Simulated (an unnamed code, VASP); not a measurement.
# CaF2 (Fluorite): VASP beside the unnamed code

Wanted: the spread between two codes on one cell, functional and k mesh. The cell is taken from a series of runs on this material, whose earlier steps may have relaxed or scaled it; both programs get it as it stands.

Calculated with the unnamed code; plane waves, with VASP 6.6.1 beside it; single point at PBE.

## 1. Starting point

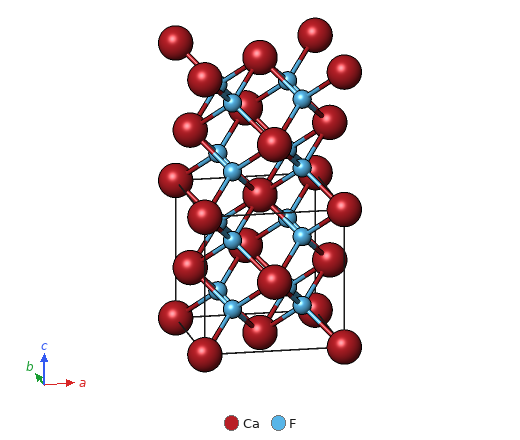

The cell as given, slightly off an axis (calcium red, fluorine blue). 1×1×2 cells are drawn. This picture shows the conventional cell, with its axes. Some periodic images of atoms are drawn too.

## 2. The unnamed code: single point, PBE

The unnamed code runs on its default PAW (the set named soft_2) files.

A single point gives forces, pressure and levels at one fixed geometry, so differences don't come from the geometry; what else differs is listed under the comparison.

Contents of input.yaml:

```yaml
crystal:
  lattice:
    - [0.0, 2.731, 2.731]
    - [2.731, 0.0, 2.731]
    - [2.731, 2.731, 0.0]
  atoms:
    - { symbol: Ca, position: [0.0, 0.0, 0.0] }
    - { symbol: F, position: [0.75, 0.75, 0.75] }
    - { symbol: F, position: [0.25, 0.25, 0.25] }
hamiltonian:
  xc: pbe
  pseudopotentials: { kind: paw }
kpoints:
  mp_grid: { grid: [6, 6, 6] }
  band_path:
    path:
      - [0.0, 0.0, 0.0]
      - [0.18182, 0.0, 0.18182]
      - [0.36364, 0.0, 0.36364]
      - [0.5, 0.0, 0.5]
      - [0.5, 0.09091, 0.59091]
      - [0.5, 0.18182, 0.68182]
      - [0.5, 0.25, 0.75]
      - [0.45455, 0.29545, 0.75]
      - [0.40909, 0.34091, 0.75]
      - [0.375, 0.375, 0.75]
      - [0.20455, 0.20455, 0.40909]
      - [0.06818, 0.06818, 0.13636]
      - [0.04545, 0.04545, 0.04545]
      - [0.22727, 0.22727, 0.22727]
      - [0.40909, 0.40909, 0.40909]
      - [0.51136, 0.47727, 0.51136]
      - [0.55682, 0.38636, 0.55682]
      - [0.60227, 0.29545, 0.60227]
      - [0.61364, 0.25, 0.63636]
      - [0.56818, 0.25, 0.68182]
      - [0.51136, 0.25, 0.73864]
      - [0.5, 0.29545, 0.70455]
      - [0.5, 0.38636, 0.61364]
      - [0.5, 0.47727, 0.52273]
      - [0.47727, 0.47727, 0.54545]
      - [0.43182, 0.43182, 0.63636]
      - [0.38636, 0.38636, 0.72727]
      - [0.60227, 0.20455, 0.60227]
      - [0.55682, 0.11364, 0.55682]
      - [0.5, 0.0, 0.5]
    npoints: 1
scf:
  occupations: { method: gaussian, width: 0.01 }
  n_extra_bands: 7
output:
  forces: true
  stress: true
  eigenvalues: true
  write_density: true
  write_potential: true
  elf: true
  volumetric_format: npy
```

Started as:

```bash
$ dft run input.yaml --threads 2 --pin off --max-ram 4608MiB --backend cpu --events-out ev --progress --plain --runs-dir out
```

Numbers of over 12 decimals in the logs are rounded to 6 here.

Log:

```text
scf.n_extra_bands = 7 over 12 filled bands (N_el = 24.0): the run solves 19 bands
Engine: dft, aarch64-unknown-linux-gnu
Pseudopotentials: kind: paw
Pseudopotential: Ca, paw, valence charge 10, recommended cutoff 420 eV (normal), Ca.paw
Pseudopotential: F, paw, valence charge 7, recommended cutoff 420 eV (normal), F.paw
Functional definition: PBE
  parameter kappa = 0.804
  parameter beta = 0.066725
  exchange = pbe_x(kappa = kappa, mu = beta*pi^2/3)
  correlation = pbe_c(beta = beta)
Crystal: 3 atoms, lattice volume = 40.738 Å³
Basis set: ecut = 420 eV, 821 PW (Γ), exchange–correlation on 54×54×54 points (8 copies of the dense FFT grid, shifted against one another)
Bands: 19, of which v1, the nominal top of the filled ones, is band 12 counted from 1 (11 counted from 0)
Symmetry: 48 space group operations
Space group: Fm-3m (ITA 225), of the structure as read, at distance tolerance 3.4e-5 Å
k-points: 16 of 216
Non-local potential: Ca, projectors of the file, l = 0: 3, l = 1: 2, l = 2: 2
Non-local potential: F, projectors of the file, l = 0: 2, l = 1: 2, l = 2: 1
PAW form: soft (Blöchl's): semilocal exchange-correlation on the pseudo side does not see the compensation charge
PAW one-centre angular grid: Ca, 110 points (default); XC on 64 Gauss nodes
PAW one-centre angular grid: F, 110 points (default); XC on 64 Gauss nodes
Initial density: superposition of atomic densities (neutral atoms: chi_scale 0, normalization atom), corrected by the library's trained network
Initial wavefunctions: pseudopotential atomic-orbital guess
Functional: x = pbe(κ = 0.804, μ = 0.219515), c = pbe(β = 0.066725)
SCF iter   1: F=—  HF=-3439.803403 eV  |F-HF|=—  |Δ(HF+E_count)|=         —  Δρ=1.09e-3  dr2=3.48e-4  ethr=1.77e-3  ⟨swp⟩=7.2  Hψ=1838  notcnv=0
preconditioner: auto → none  [insulator: Δε(μ)=7.307 eV  Ē_g=19.753 eV  σ=0.010 eV  W_gap=1.00  n_scr=14 (ndim 8)  ℏωp=27.3 eV  f_vac=0.118  D(μ)=0.00/eV (n_scr^D=0)  ε∞_Penn≈2.9]
SCF iter   2: F=—  HF=-3439.803842 eV  |F-HF|=—  |Δ(HF+E_count)|=   4.39e-4  Δρ=1.49e-3  dr2=6.61e-4  ethr=1.45e-6  ⟨swp⟩=2.0  Hψ=710  notcnv=0  defer=20
SCF iter   3: F=—  HF=-3439.803699 eV  |F-HF|=—  |Δ(HF+E_count)|=   1.42e-4  Δρ=5.06e-4  dr2=8.80e-5  ethr=1.45e-6  ⟨swp⟩=2.1  Hψ=483  notcnv=0  defer=20
SCF iter   4: F=—  HF=-3439.803459 eV  |F-HF|=—  |Δ(HF+E_count)|=   2.40e-4  Δρ=1.27e-4  dr2=5.51e-6  ethr=3.67e-7  ⟨swp⟩=2.2  Hψ=496  notcnv=0  defer=20
iter 5 did not close the SCF: its close was put off for the readings that it lacked (scf_convergence_deferred on its scf_iter line)
SCF iter   5: F=-3439.803463 eV  HF=-3439.803463 eV  |F-HF|=2.60e-8  |Δ(HF+E_count)|=   3.53e-6  Δρ=1.23e-5  dr2=4.85e-8  ethr=2.29e-8  ⟨swp⟩=2.0  Hψ=384  notcnv=0  defer=20
SCF iter   6: F=-3439.803463 eV  HF=-3439.803463 eV  |F-HF|=1.60e-8  |Δ(HF+E_count)|=   5.90e-9  Δρ=7.49e-6  dr2=2.02e-8  ethr=2.02e-10  ⟨swp⟩=8.9  Hψ=1829  notcnv=0
SCF 1 converged in 6 iterations: F = -3439.803463 eV  dr2 = 2.02e-8
  greatest PAW one-centre occupation: 0.995 electrons in one spin orbital (limit 2), on the Ca atom at site 0 (counted from 0), in its partial waves of l = 0
NSCF: frozen V_eff on 30 k-points
SCF converged after 6 iterations
Free energy (F): -3439.803463 eV
Harris-Foulkes:  -3439.803463 eV  (|F-HF|=1.60e-8)
Internal energy: -3439.803463 eV  (E = F + TS)
E sigma→0 (E₀):  -3439.803463 eV
Fermi energy:    6.976934 eV
--- Per-component energies (eV) ---
  E_band       = -186.472107
  E_kinetic    = 694.017295
  E_local      = -1788.704051  (includes V_loc(G=0)·N_el)
  E_nonlocal   = 210.139418
  E_hartree    = 636.783590
  E_xc         = -299.059671
  E_vxc        = -378.627503  (∫ρ·V_xc dr)
  E_paw        = -1259.593788  (= ΣΔE_a)
  E_vpaw       = -196.872182  (= ΣTr[D̂ρ^β])
  E_aug_tail   = 0.004108  (compensation charges beyond the density's cutoff)
  E_ewald      = -1633.390363
  E_smearing   = -0.000000  (= −TS)
  E_closure    = 0.000000  (closes the sum)
  Σ components = -3439.803463   (vs F -3439.803463, Δ=0.00e0)
--- Forces (eV/Å), atoms counted from 1 ---
  atom   1  Ca    -0.00000000     0.00000000     0.00000000
  atom   2  F     -0.00000000    -0.00000000    -0.00000000
  atom   3  F     -0.00000000    -0.00000000     0.00000000
  max |Σ_I F_I| component: 8.10e-18 eV/Å
--- Stress (GPa, compression-positive) ---
        2.205881       0.000000       0.000000
       -0.000000       2.205881       0.000000
        0.000000       0.000000       2.205881
  P = ⅓ Tr σ = 2.2059 GPa (22.059 kbar)
--- Band table (eV; the first three rows and the last of 16) ---
  k-point 0: bands = [... 8 lower, 1.2230, 3.0720, 3.0720, 3.0720, 10.6272, 12.4973, 12.4973, 14.5514, ... 3 higher]
  k-point 1: bands = [... 8 lower, 1.4388, 2.7735, 2.9489, 2.9489, 11.3000, 12.5525, 12.5525, 14.3142, ... 3 higher]
  k-point 2: bands = [... 8 lower, 1.8555, 2.2845, 2.6733, 2.6733, 12.5037, 12.6602, 12.6602, 14.1250, ... 3 higher]
  k-point 15: bands = [... 8 lower, 1.9754, 2.6161, 3.0227, 3.2650, 11.6802, 13.0259, 13.1743, 13.5996, ... 3 higher]
```

Run time: 1.6 s. Hardware: 2 threads of Arm Neoverse N1, shared host; peak memory 0.27 GiB.

The column dr2 measures how far the density is from self-consistency, as an energy; F and HF (Harris–Foulkes) agree once it is small.

## 3. VASP: single point, PBE

The same cell, functional, mesh and smearing now go to VASP, with its own data sets and cutoff.

Lines of VASP's logs that name or quote its potential files are left out.

Contents of INCAR:

```
SYSTEM = CaF2
PREC = Accurate
ENCUT = 1240
EDIFF = 1E-06
NELM = 100
ISMEAR = 0
SIGMA = 0.01
LREAL = .FALSE.
ALGO = Normal
GGA = PE
NBANDS = 18
LORBIT = 11
LWAVE = .FALSE.
LCHARG = .FALSE.
KPAR = 2
ISIF = 2
```

Contents of POSCAR:

```
CaF2
1.0
    0.0000000000      2.7310000000      2.7310000000
    2.7310000000      0.0000000000      2.7310000000
    2.7310000000      2.7310000000      0.0000000000
Ca F
1 2
Direct
    0.0000000000      0.0000000000      0.0000000000
    0.7500000000      0.7500000000      0.7500000000
    0.2500000000      0.2500000000      0.2500000000
```

Contents of KPOINTS:

```
Automatic mesh
0
Gamma
6 6 6
0 0 0
```

PAW data sets: Ca_sv and F_h (PBE family, release 64).

Started as:

```bash
$ mpirun -np 2 vasp_std
```

Log:

```text
[banner, memory and clock lines left out]
running    2 mpi-ranks, on    1 nodes
 distrk:  each k-point on    1 cores,    2 groups
 distr:  one band on    1 cores,    1 groups

 POSCAR found type information on POSCAR CaF
 POSCAR found :  2 types and       3 ions
 LDA part: xc-table for (Slater+PW92), standard interpolation
 POSCAR, INCAR and KPOINTS ok, starting setup
 FFT: planning ... GRIDC
 FFT: planning ... GRID_SOFT
 FFT: planning ... GRID
 WAVECAR not read
 entering main loop
       N       E                     dE             d eps       ncg     rms          rms(c)
DAV:   1     0.362617888998E+03    0.36262E+03   -0.21926E+04   576   0.264E+03
DAV:   2     0.277281164203E+02   -0.33489E+03   -0.32402E+03   722   0.504E+02
DAV:   3    -0.171481646911E+02   -0.44876E+02   -0.43921E+02   658   0.162E+02
DAV:   4    -0.186052732502E+02   -0.14571E+01   -0.14553E+01   892   0.285E+01
DAV:   5    -0.186297786021E+02   -0.24505E-01   -0.24500E-01   758   0.324E+00    0.815E+00
DAV:   6    -0.173217574607E+02    0.13080E+01   -0.58589E+00   702   0.176E+01    0.327E+00
DAV:   7    -0.173230396949E+02   -0.12822E-02   -0.18827E-01   668   0.440E+00    0.182E+00
DAV:   8    -0.173400224422E+02   -0.16983E-01   -0.47883E-02   724   0.280E+00    0.240E-01
DAV:   9    -0.173436472230E+02   -0.36248E-02   -0.90338E-03   792   0.695E-01    0.150E-01
DAV:  10    -0.173443840230E+02   -0.73680E-03   -0.15667E-03   636   0.350E-01    0.256E-02
DAV:  11    -0.173444093256E+02   -0.25303E-04   -0.82251E-05   790   0.818E-02    0.129E-02
DAV:  12    -0.173444186326E+02   -0.93070E-05   -0.18885E-05   682   0.378E-02    0.565E-03
DAV:  13    -0.173444182546E+02    0.37799E-06   -0.57030E-06   778   0.197E-02
   1 F= -.17344418E+02 E0= -.17344418E+02  d E =-.843215E-24
```

OUTCAR, selected parts (step 3):

```text
ion  position               nearest neighbor table
   1  0.000  0.000  0.000-
   2  0.750  0.750  0.750-
   3  0.250  0.250  0.250-

  LATTYP: Found a face centered cubic cell.
 ALAT       =     5.4620000000

 Subroutine GETGRP returns: Found 48 space group operations
 (whereof 48 operations were pure point group operations)

The static configuration has the point symmetry O_h .

 Found     16 irreducible k-points:

   k-points           NKPTS =     16   k-points in BZ     NKDIM =     16   number of bands    NBANDS=     18

   dimension x,y,z NGX =    48 NGY =   48 NGZ =   48
   dimension x,y,z NGXF=    96 NGYF=   96 NGZF=   96

   ENCUT  = 1240.0 eV  91.14 Ry    9.55 a.u.  11.09 11.09 11.09*2*pi/ulx,y,z

   NELECT =      24.0000    total number of electrons

 k-points in reciprocal lattice and weights: Automatic mesh
   0.00000000  0.00000000  0.00000000       0.005
   0.16666667  0.00000000  0.00000000       0.037
   0.33333333  0.00000000  0.00000000       0.037
   0.50000000  0.00000000  0.00000000       0.019
   0.16666667  0.16666667  0.00000000       0.028
   0.33333333  0.16666667  0.00000000       0.111
   0.50000000  0.16666667  0.00000000       0.111
  -0.33333333  0.16666667  0.00000000       0.111
  -0.16666667  0.16666667  0.00000000       0.056
[...]
-0.33333333  0.33333333  0.16666667       0.111
  -0.33333333  0.50000000  0.16666667       0.056

 average (electrostatic) potential at core
       1 -45.3998       2-131.2264       3-131.2264

 E-fermi :  -0.4791

 k-point     1 :       0.0000    0.0000    0.0000
  band No.  band energies     occupation
    ...
      8      -2.6549      2.00000
      9      -2.6549      2.00000
     10      -0.8029      2.00000
     11      -0.8029      2.00000
     12      -0.8029      2.00000
     13       6.7366      0.00000
     14       8.6244      0.00000
     15       8.6244      0.00000
     16      10.6842      0.00000
     17      10.6842      0.00000
    ...

 k-point     2 :       0.1667    0.0000    0.0000
  band No.  band energies     occupation
    ...
      8      -2.5331      2.00000
      9      -2.4383      2.00000
     10      -1.1019      2.00000
     11      -0.9257      2.00000
     12      -0.9257      2.00000
     13       7.4104      0.00000
     14       8.6799      0.00000
     15       8.6799      0.00000
     16      10.4461      0.00000
     17      10.6163      0.00000
    ...

 k-point     3 :       0.3333    0.0000    0.0000
  band No.  band energies     occupation
    ...
      8      -2.2491      2.00000
      9      -2.0193      2.00000
     10      -1.5927      2.00000
     11      -1.2007      2.00000
     12      -1.2007      2.00000
     13       8.6205      0.00000
     14       8.7880      0.00000
     15       8.7880      0.00000
     16      10.2529      0.00000
     17      10.4808      0.00000
    ...

  Total        0.5767872      0.5767872      0.5767872      0.0000000     -0.0000000      0.0000000
  in kB       22.6845974     22.6845974     22.6845974      0.0000000     -0.0000000      0.0000000
  external PRESSURE =      22.6845974 kB  Pullay stress =       0.0000000 kB

  energy-cutoff  :     1240.00
  volume of cell :       40.74
      direct lattice vectors                 reciprocal lattice vectors
     0.000000000  2.731000000  2.731000000    -0.183083120  0.183083120  0.183083120
     2.731000000  0.000000000  2.731000000     0.183083120 -0.183083120  0.183083120
     2.731000000  2.731000000  0.000000000     0.183083120  0.183083120 -0.183083120

 POSITION                                       TOTAL-FORCE (eV/Angst)
 -----------------------------------------------------------------------------------
      0.00000      0.00000      0.00000         0.000000     -0.000000      0.000000
      4.09650      4.09650      4.09650        -0.000000     -0.000000      0.000000
      1.36550      1.36550      1.36550         0.000000      0.000000     -0.000000
 -----------------------------------------------------------------------------------
    total drift:                               -0.000000     -0.000000      0.000000

  FREE ENERGIE OF THE ION-ELECTRON SYSTEM (eV)
  ---------------------------------------------------
  free  energy   TOTEN  =       -17.3444182546 eV

  energy  without entropy=      -17.3444182546  energy(sigma->0) =      -17.34441825

 total charge
# of ion       s       p       d       tot
------------------------------------------
    1        2.021   5.870   0.216   8.106
    2        1.286   3.224   0.000   4.510
    3        1.286   3.224   0.000   4.510
--------------------------------------------------
tot          4.593  12.317   0.216  17.126

[... 3 further parts left out ...]
```

The run ends at a pressure of 2.27 GPa.

## 4. Side by side

Known differences besides the PAW data sets themselves: the cutoff is 420 eV in the unnamed code and 1240 eV in VASP; VASP leaves aspherical gradient terms in its spheres out (LASPH is not set), the unnamed code keeps them. Total energies have different zeros and are not compared.

Compared:

```tsv
quantity	unnamed code	VASP	difference
pressure (GPa)	2.21	2.27	-0.06
gap on the k mesh (eV)	7.301	7.284	+0.017
```

The unnamed code's pressure holds a Pulay correction of 0.57 GPa; VASP's holds none.

## 5. Results

| Item | Value |
| --- | --- |
| difference in gap on the k mesh (single point, PBE) | 0.017 eV |

In words: The difference in gap on the k mesh is 0.017 eV (single point, PBE), within the 0.08 eV picked in this series as the mark of a large difference. Differences of this kind measure data sets and numerical settings, not the functional's error against experiment.

[Lines on the potential files, build, host, timing and source positions are cut from VASP's logs without a mark.]

[Logs are printed without paths, hosts, clocks, repeated set-up lines and the standing remarks that a program may print on its own settings, such as how far it seeks lower states.]

[Hosts, paths, dates, database ids (printed as entryN), source tags and the programs' standing remarks are cut or masked in the printed files.]
